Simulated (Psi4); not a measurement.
# HSE06/6-31G(d) (spherical functions) run of C4H5N ((Z)-2-Butenenitrile)

What is the vertical singlet–triplet gap of C4H5N ((Z)-2-Butenenitrile) at HSE06/6-31G* (spherical functions)? 

The results are computed with Psi4 1.11.

2 further runs of the same task are left out: 2 set aside as unsound or not needed. Runs told in other sessions of the task aren't counted.

**Experimental background.**

From NIST CCCBDB, for the gas: dipole moment 4.08 D.

The results are compared with them further down.

## Step 1: The system as given

C4H5N has 10 atoms, charge 0, and is taken as a singlet. As SMILES, `C/C=C\C#N`. Geometry: relaxed at PBE0-D4/def2-TZVP.

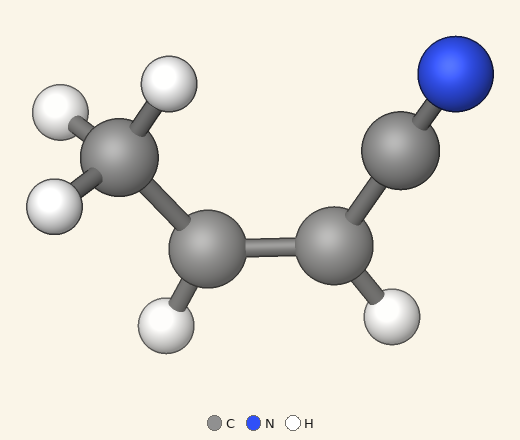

Viewed from a chosen angle; carbon grey, nitrogen blue, hydrogen white.

## Step 2: Energy and gradient at HSE06/6-31G(d) (spherical functions)

File input.json:

```json
{
  "schema_name": "qcschema_input",
  "schema_version": 1,
  "molecule": {
    "schema_name": "qcschema_molecule",
    "schema_version": 2,
    "symbols": ["C", "C", "C", "C", "N", "H", "H", "H", "H", "H"],
    "geometry": [-1.65228204, -1.70719748, 0.62245689, 0.94399379, -0.70067265, 0.9273264, 1.89036863, 1.32883651, -0.23419376, 0.46472145, 2.81353764, -1.96106329, -0.67189212, 4.0316551, -3.36418493, -2.7682598, -0.58541826, -0.69698769, -1.58931636, -3.66066407, -0.05351704, -2.62428157, -1.74879035, 2.4474032, 2.18896426, -1.70714079, 2.21326613, 3.81800266, 1.93581654, 0.09949408],
    "molecular_charge": 0,
    "molecular_multiplicity": 1,
    "fix_symmetry": "c1"
  },
  "driver": "gradient",
  "model": {
    "method": "hse06",
    "basis": "6-31G*"
  },
  "keywords": {
    "reference": "rks",
    "puream": true,
    "e_convergence": 1e-09,
    "d_convergence": 1e-08,
    "scf_type": "pk",
    "dft_radial_points": 99,
    "dft_spherical_points": 590,
    "scf_properties": ["QUADRUPOLE", "WIBERG_LOWDIN_INDICES", "MAYER_INDICES"]
  }
}
```

Run with:

```
psi4 --qcschema input.json -n 1 --memory 2200MB
```

stdout:

```text
[...]
  Running in c1 symmetry.
[...]
  Nuclear repulsion =  142.540530482370741
[...]
  Multiplicity = 1
[...]
  Nalpha       = 18
  Nbeta        = 18
[...]
    Number of basis functions: 80
[...]
   @RKS iter   1:  -209.63755540781827   -4.42712e-01   8.89732e-03 ADIIS/DIIS
[...]
   @RKS iter  12:  -209.90907194395470   -2.95586e-12   5.32882e-09 DIIS
[...]
  @RKS Final Energy:  -209.90907194395470
   => Energetics <=
    Nuclear Repulsion Energy =            142.5405304823707411
    One-Electron Energy =                -563.8998439436755916
    Two-Electron Energy =                 234.9217685745640836
    DFT Exchange-Correlation Energy =     -23.4715270572139296
    Empirical Dispersion Energy =           0.0000000000000000
    VV10 Nonlocal Energy =                  0.0000000000000000
    Total Energy =                       -209.9090719439547001
[...]
 Multipole Moments:
 ------------------------------------------------------------------------------------
     Multipole            Electronic (a.u.)      Nuclear  (a.u.)        Total (a.u.)
 ------------------------------------------------------------------------------------
 L = 1.  Multiply by 2.5417464519 to convert [e a0] to [Debye]
 Dipole X            :          1.3374453           -0.8290765            0.5083687
 Dipole Y            :          4.3787058           -5.5089214           -1.1302156
 Dipole Z            :         -2.7975805            3.8731559            1.0755754
 Magnitude           :                                                    1.6409413
 L = 2.  Multiply by 1.3450342976 to convert [e a0^2] to [Debye ang]
 Quadrupole XX       :       -103.9146698           83.5970125          -20.3176574
 Quadrupole XY       :        -26.9183712           28.8836220            1.9652508
[...]
  -Total Gradient:
     Atom            X                  Y                   Z
    ------   -----------------  -----------------  -----------------
       1        0.001014562363     0.001219010690    -0.000516439051
       2        0.000093144555     0.003953164348    -0.002988448879
       3       -0.003101988055    -0.004174450782     0.001909726073
       4       -0.010993456643     0.011110882624    -0.013058775550
       5        0.012641366078    -0.013543824364     0.015602327229
       6        0.001184815474    -0.000948032069     0.001217167649
       7        0.000323451876     0.001836832704     0.000787872773
       8        0.001290901313     0.000041940295    -0.001553134642
       9       -0.000754591795     0.000985232968    -0.001065373039
      10       -0.001696092162    -0.000484333217    -0.000331366122
[...]
```

It took 35 s on 1 thread of AMD EPYC 9R45 (Zen 5), shared host; peak memory 1.4 GiB.

## Step 3: The triplet: a single-point energy at UHSE06/6-31G(d) (spherical functions)

File job.dat:

```
memory 2.2 GB

molecule {
  0 3
  C
  C 1 1.482328
  C 2 1.334918 1 125.92165
  C 3 1.421792 2 122.78213 1 0.00115
  N 4 1.152641 2 153.01274 3 179.9997
  H 1 1.09025 2 112.09218 3 -0.03237
  H 1 1.094379 6 108.75179 2 -122.20939
  H 1 1.094379 6 108.75359 7 -115.57662
  H 2 1.086628 3 117.07926 4 179.9989
  H 3 1.083915 2 121.09438 9 -0.00034
  symmetry c1
  no_reorient
  no_com
}

set globals {
  basis 6-31G*
  reference uks
  puream true
  e_convergence 1e-09
  d_convergence 1e-08
  scf_type pk
  dft_radial_points 99
  dft_spherical_points 590
  maxiter 100
}

e, wfn = energy("hse06", return_wfn=True)
oeprop(wfn, "LOWDIN_CHARGES", "WIBERG_LOWDIN_INDICES", "MAYER_INDICES")
```

Run with:

```
psi4 -i job.dat -o job.out -n 1
```

job.out:

```text
[...]
  Running in c1 symmetry.
[...]
  Nuclear repulsion =  142.540547275758456
[...]
  Multiplicity = 3
[...]
  Nalpha       = 19
  Nbeta        = 17
[...]
    Number of basis functions: 80
[...]
   @UKS iter   1:  -209.50004401781348   -3.05200e-01   8.69525e-03 DIIS/ADIIS
[...]
   @UKS iter  17:  -209.77224991105771   -6.56541e-12   9.34294e-09 DIIS
[...]
   @S^2 Observed:                2.019846405E+00
[...]
    Orbital Energies [Eh]
    ---------------------
    Alpha Occupied:
       1A    -14.389810     2A    -10.276889     3A    -10.255795
       4A    -10.238418     5A    -10.219732     6A     -0.933851
       7A     -0.860384     8A     -0.739807     9A     -0.635328
      10A     -0.526320    11A     -0.487953    12A     -0.446498
      13A     -0.401653    14A     -0.394225    15A     -0.385727
      16A     -0.363773    17A     -0.337717    18A     -0.319389
      19A     -0.133676
    Alpha Virtual:
      20A      0.021937    21A      0.085337    22A      0.103393
      23A      0.119687    24A      0.138951    25A      0.159478
[...]
  @UKS Final Energy:  -209.77224991105771
   => Energetics <=
    Nuclear Repulsion Energy =            142.5405472757584562
    One-Electron Energy =                -563.6848988202484634
    Two-Electron Energy =                 234.8791555842211949
    DFT Exchange-Correlation Energy =     -23.5070539507888867
    Empirical Dispersion Energy =           0.0000000000000000
    VV10 Nonlocal Energy =                  0.0000000000000000
    Total Energy =                       -209.7722499110577132
  UHF NO Occupations:
  HONO-2 :   17  A 1.9935996
  HONO-1 :   18  A 1.0000000
[...]
 Multipole Moments:
 ------------------------------------------------------------------------------------
     Multipole            Electronic (a.u.)      Nuclear  (a.u.)        Total (a.u.)
 ------------------------------------------------------------------------------------
 L = 1.  Multiply by 2.5417464519 to convert [e a0] to [Debye]
 Dipole X            :          0.0001282           -0.0001943           -0.0000662
 Dipole Y            :         -4.9288056            6.3737726            1.4449671
 Dipole Z            :          2.6194832           -2.3263557            0.2931275
 Magnitude           :                                                    1.4743994
[...]
```

Wall time 50 s (1 thread of AMD EPYC 9R45 (Zen 5), shared host); peak memory 1.5 GiB.

## Step 4: Summary of results

At HSE06/6-31G* (spherical functions):

| quantity | value |
| --- | --- |
| singlet: total energy | -209.90907 Eh |
| singlet: dipole moment | 4.17 D |
| singlet: HOMO energy | -7.32 eV |
| singlet: LUMO energy | -1.38 eV |
| singlet: HOMO–LUMO gap | 5.95 eV |
| singlet: largest force on an atom | 1.246 eV/Å |
| triplet: total energy | -209.77225 Eh |
| triplet: dipole moment | 3.75 D |
| triplet: HOMO energy (highest over α and β) | -3.64 eV |
| triplet: ⟨S²⟩ | 2.020 |
| vertical energy of the triplet above the singlet | 3.723 eV |

At this shape the triplet lies 3.72 eV (86 kcal/mol) above the singlet. The largest force (singlet) is 1.25 eV/Å: the shape isn't a stationary point for this species at this level. At HSE06/6-31G*: The measured dipole moment is 4.08 D (NIST CCCBDB); the computed value is 0.09 D (2.2 %) too high.
